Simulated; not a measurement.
Run report: CaMg, single-point calculation

- system: CaMg (P4/mmm, 2 atoms in the cell)
- method: DFT LDA, scalar-relativistic, plane waves, PAW, no spin polarisation

The structure derives from a Materials Project entry. Figures and captions count atoms from 1; the log counts them from 0 in places.

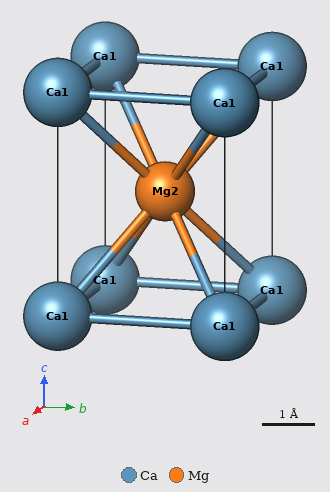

The structure (ball-and-stick view of the cell of the calculation, seen slightly off an axis; atoms are numbered from 1 in the order of the input).

## Input
```yaml
crystal:
  lattice:
    - [3.3868318564, 0.0, 0.0]
    - [0.0, 3.3868318564, 0.0]
    - [0.0, 0.0, 4.4729888328]
  atoms:
    - { symbol: Ca, position: [0.0, 0.0, 0.0] }
    - { symbol: Mg, position: [0.5, 0.5, 0.5] }
basis:
  ecutwfc: 520.0
kpoints:
  mp_grid: { grid: [14, 14, 14] }
hamiltonian:
  xc: lda
scf:
  occupations: { method: gaussian, width: 0.15 }
output:
  forces: true
  stress: true
  eigenvalues: true
  write_density: true
  write_potential: true
  elf: true
  volumetric_format: npy
```

Launch command:
```bash
dft run input.yaml --threads 1 --pin off --max-ram 2048MiB --backend cpu --events-out ev --progress --plain --runs-dir out
```

## The program's output
```
Engine: dft, x86_64-unknown-linux-gnu
Pseudopotentials: kind: paw
Pseudopotential: Ca, paw, valence charge 10, recommended cutoff 420 eV (normal), Ca.paw
Pseudopotential: Mg, paw, valence charge 10, recommended cutoff 420 eV (normal), Mg.paw
Functional definition: SPW92
  exchange = slater_x
  correlation = pw_c
Crystal: 2 atoms, lattice volume = 51.308 Å³
Basis set: ecut = 520 eV, 1393 PW (Γ)
Bands: 14, of which v1, the nominal top of the filled ones, is band 10 counted from 1 (9 counted from 0)
Symmetry: 16 space group operations
Space group: P4/mmm (ITA 123), of the structure as read, at distance tolerance 3.7e-5 Å
k-points: 288 of 2744
Non-local potential: Ca, projectors of the file, l = 0: 3, l = 1: 2, l = 2: 2
Non-local potential: Mg, projectors of the file, l = 0: 3, l = 1: 2, l = 2: 1
PAW form: soft (Blöchl's): semilocal exchange-correlation on the pseudo side does not see the compensation charge
PAW frozen core: Ca, regenerated for the run's functional, and the local potential with it (the file was generated under x = pbe(κ = 0.804, μ = 0.2195149727645171), c = pbe(β = 0.06672455060314922))
PAW frozen core: Mg, regenerated for the run's functional, and the local potential with it (the file was generated under x = pbe(κ = 0.804, μ = 0.2195149727645171), c = pbe(β = 0.06672455060314922))
PAW one-centre angular grid: Ca, 110 points (default); XC on 64 Gauss nodes
PAW one-centre angular grid: Mg, 110 points (default); XC on 64 Gauss nodes
Initial density: superposition of atomic densities (neutral atoms: chi_scale 0, normalization atom), corrected by the library's trained network
Initial wavefunctions: pseudopotential atomic-orbital guess
Functional: x = slater, c = lda
SCF iter   1: F=—  HF=-3674.295325 eV  |F-HF|=—  |Δ(HF+E_count)|=         —  Δρ=5.60e-3  dr2=7.70e-3  ethr=1.77e-3  ⟨swp⟩=6.4  Hψ=25502  notcnv=0
preconditioner: auto → Kerker (q_TF=auto, 2.332 Å⁻¹)  [metal: Δε(μ)=0.011 eV  Ē_g=4.233 eV  σ=0.150 eV  W_gap=0.04  n_scr=14 (ndim 8)  ℏωp=10.4 eV  f_vac=0.000  D(μ)=1.80/eV (n_scr^D=14)]
SCF iter   2: F=—  HF=-3674.290977 eV  |F-HF|=—  |Δ(HF+E_count)|=   4.35e-3  Δρ=2.62e-3  dr2=2.10e-3  ethr=3.85e-5  ⟨swp⟩=2.0  Hψ=7806  notcnv=0
SCF iter   3: F=—  HF=-3674.290601 eV  |F-HF|=—  |Δ(HF+E_count)|=   3.75e-4  Δρ=7.41e-4  dr2=3.00e-4  ethr=1.05e-5  ⟨swp⟩=2.6  Hψ=6807  notcnv=0
SCF iter   4: F=—  HF=-3674.290596 eV  |F-HF|=—  |Δ(HF+E_count)|=   5.86e-6  Δρ=1.28e-4  dr2=9.37e-6  ethr=1.50e-6  ⟨swp⟩=1.2  Hψ=4108  notcnv=0
SCF iter   5: F=—  HF=-3674.290596 eV  |F-HF|=—  |Δ(HF+E_count)|=   3.90e-7  Δρ=3.24e-5  dr2=5.53e-7  ethr=4.69e-8  ⟨swp⟩=2.1  Hψ=6729  notcnv=0
SCF iter   6: F=-3674.290596 eV  HF=-3674.290596 eV  |F-HF|=3.43e-8  |Δ(HF+E_count)|=   1.84e-7  Δρ=6.93e-6  dr2=4.11e-8  ethr=5.00e-10  ⟨swp⟩=9.1  Hψ=29692  notcnv=0
SCF 1 converged in 6 iterations: F = -3674.290596 eV  dr2 = 4.11e-8
  greatest PAW one-centre occupation: 1.000 electrons in one spin orbital (limit 2), on the Mg atom at site 1 (counted from 0), in its partial waves of l = 1
SCF converged after 6 iterations
Free energy (F): -3674.290596 eV
Harris-Foulkes:  -3674.290596 eV  (|F-HF|=3.43e-8)
Internal energy: -3674.270296 eV  (E = F + TS)
E sigma→0 (E₀):  -3674.280446 eV
Entropy (-TS):   -0.020300 eV (-10.150 meV/atom)
Fermi energy:    6.676313 eV
--- Per-component energies (eV) ---
  E_band       = -491.183641
  E_kinetic    = 354.681039
  E_local      = -2356.148846  (includes V_loc(G=0)·N_el)
  E_nonlocal   = 164.427387
  E_hartree    = 823.847138
  E_xc         = -163.806608
  E_vxc        = -207.172527  (∫ρ·V_xc dr)
  E_paw        = -1087.592327  (= ΣΔE_a)
  E_vpaw       = -94.663587  (= ΣTr[D̂ρ^β])
  E_aug_tail   = -0.000004  (compensation charges beyond the density's cutoff)
  E_ewald      = -1410.111721
  E_core_change = 0.433645  (= ΣΔE_core)
  E_smearing   = -0.020300  (= −TS)
  E_closure    = 0.000000  (closes the sum)
  Σ components = -3674.290596   (vs F -3674.290596, Δ=0.00e0)
--- Forces (eV/Å), atoms counted from 1 ---
  atom   1  Ca     0.00000000    -0.00000000     0.00000000
  atom   2  Mg     0.00000000    -0.00000000     0.00000000
  max |Σ_I F_I| component: 4.67e-29 eV/Å
--- Stress (GPa, compression-positive) ---
        4.575215       0.000000       0.000000
        0.000000       4.575215       0.000000
        0.000000       0.000000       2.731859
  P = ⅓ Tr σ = 3.9608 GPa (39.608 kbar)
--- Band table (eV; the first three rows and the last of 288) ---
  k-point 0: bands = ["-68.2017", "-35.6301", "-35.6264", "-35.6264", "-34.0397", "-15.3235", "-15.1786", "-15.1786", "1.0328", "6.8074", "7.7912", "8.3151", "10.8093", "10.8093"]
  k-point 1: bands = ["-68.2017", "-35.6302", "-35.6264", "-35.6264", "-34.0396", "-15.3249", "-15.1785", "-15.1785", "1.0761", "6.5944", "7.8036", "8.4678", "10.7628", "10.7628"]
  k-point 2: bands = ["-68.2017", "-35.6303", "-35.6264", "-35.6264", "-34.0393", "-15.3290", "-15.1784", "-15.1784", "1.2050", "6.1118", "7.8392", "8.7814", "10.6442", "10.6442"]
  k-point 287: bands = ["-68.2009", "-35.6343", "-35.6343", "-35.6288", "-33.9766", "-15.4581", "-15.4581", "-15.2669", "6.0517", "6.4264", "6.4264", "9.0666", "9.8514", "10.3649"]
```

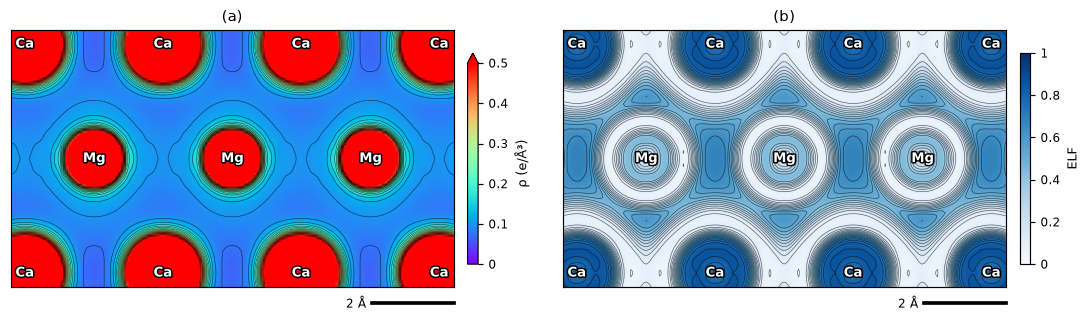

(a) valence electron density; (b) ELF on the (101) plane of the conventional cell. The section cuts through Ca and Mg sites. Ca–Mg (3.28 Å): the density is about 0.09 e/Å³ at the midpoint; the ELF is about 0.30 at the midpoint; no shared electron pair. Mg–Mg (3.39 Å): ρ at the midpoint is about 0.1 e/Å³; the ELF peaks at about 0.70 between the atoms. Ca–Ca (3.39 Å): ρ at the midpoint is about 0.07 e/Å³; the ELF is about 0.10 at the midpoint; no shared electron pair. Away from the nuclei the density in this plane falls to 0.07 e/Å³ at its lowest. The strong features right at Ca lie inside the PAW spheres (semicore, d or f shells) and say nothing about bonding. The fields are those of the smooth PAW valence density.

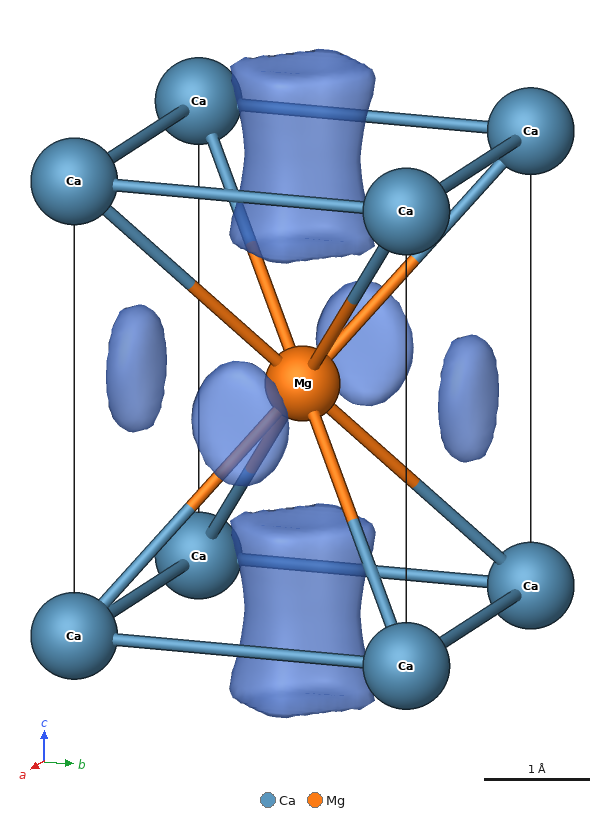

Isosurface of the electron localisation function at 0.65 (blue), seen slightly off an axis. Only the valence region is drawn (cores and ρ < 0.01 e/Å³ removed). Sticks mark near contacts. The outline is the cell set on symmetry axes. Profiles from the grid: Ca–Mg (3.28 Å): the ELF is about 0.30 at the midpoint (no shared electron pair). Mg–Mg (3.39 Å): the ELF peaks at about 0.70 between the atoms.

## Summary

```csv
quantity,value
outcome,converged
space group (tolerance 0.01 Å),P4/mmm (123)
electrons treated,20
free energy,−3674.2906 eV
Fermi energy,6.676 eV
gap on the k-point mesh,none (metallic)
pressure,3.96 GPa
largest force (length of the vector),under 0.001 eV/Å
hardware,"1 thread of Intel Xeon (Sapphire Rapids), 32 GiB of memory available, shared host"
wall time,11 s
peak memory,0.54 GiB
```
